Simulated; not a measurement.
# O_i in AlPO₄: formation energy and charge states

An O interstitial, placed in a void with 7 neighbours (O_i) in AlPO₄ (P3₁21), in a supercell of 72 atoms. The total energies were computed with PBEsol. Formation energies are given with chemical potentials of the pure elements. For O this is the O-rich limit, where the defect costs the least; other conditions shift all charge states alike. Each straight piece belongs to one charge state, whose charge is the slope; dots mark the transition levels.

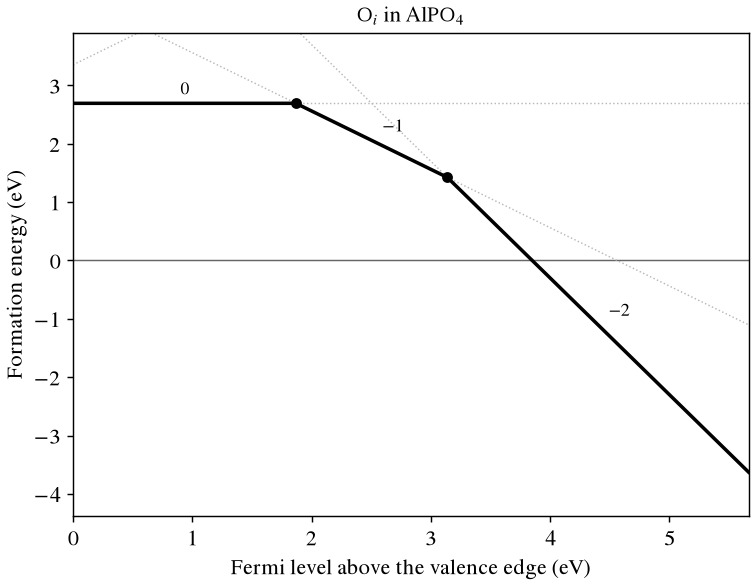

## Questions

1. Which charge state is the lowest with the Fermi level 4.5 eV above the valence edge, and what does the defect cost there?
2. Where is the level ε(0/−1)?
3. Does it act as a donor or an acceptor when the Fermi level is in the middle of the gap?

## Answers

1. −2, at −1.30 eV.
2. 1.87 eV above the valence edge, which is 3.79 eV below the conduction edge.
3. As an acceptor: it is negatively charged.

Where a line runs below zero the crystal would take up the defect until the Fermi level has moved. Charge states from +1 to −2 were run. Only this site was run; in some charge states another one may be lower. Charged states carry corrections for the periodic images and the potential's zero, of up to 1.30 eV. The gap of 5.66 eV is that of PBEsol, which is as a rule too small; with a hybrid functional levels can move by an eV or more too. The host's structure is taken as given; whether AlPO₄ has it at room conditions isn't tested.

Wall times in the study that this comes from, which may hold more runs than are used here, all on 4 threads of Arm Neoverse V1, shared host:

| run | level | formula | atoms | charge | k-mesh | cutoff | runs | wall time |
| --- | --- | --- | --- | --- | --- | --- | --- | --- |
| relaxation of atoms | PBEsol | Al12P12O49 | 73 | -2 to 0 | 1×1×1 | 420 eV | 2 | 2.8 to 4.5 min each |
| relaxation of atoms | PBEsol, spin-polarised | Al12P12O49 | 73 | -2 to +1 | 1×1×1 | 420 eV | 4 | 4.5 to 8.2 min each |
| relaxation of atoms and bands | PBEsol | AlPO4 | 18 | 0 | 2×2×1 | 420 eV | 1 | 3.7 min |
| SCF, from a saved state | PBEsol | Al12P12O49 | 73 | -2 to 0 | 2×2×2 | 420 eV | 6 | 76 s to 2.1 min each |
| SCF and fields at the nuclei, from a saved state | PBEsol, spin-polarised | Al12P12O49 | 73 | -2 to +1 | 2×2×2 | 420 eV | 4 | 2.9 to 3.7 min each |
| SCF and bands | PBEsol | AlPO4 | 18 | 0 | 4×4×2 | 420 eV | 1 | 2.2 min |
| place-levels (post-processing) | PBEsol | Al12P12O49 | 73 | 0 | – | – | 1 | 0.76 s |

Each time is that of one step. Some steps read the files of earlier runs, which need not all be listed here.
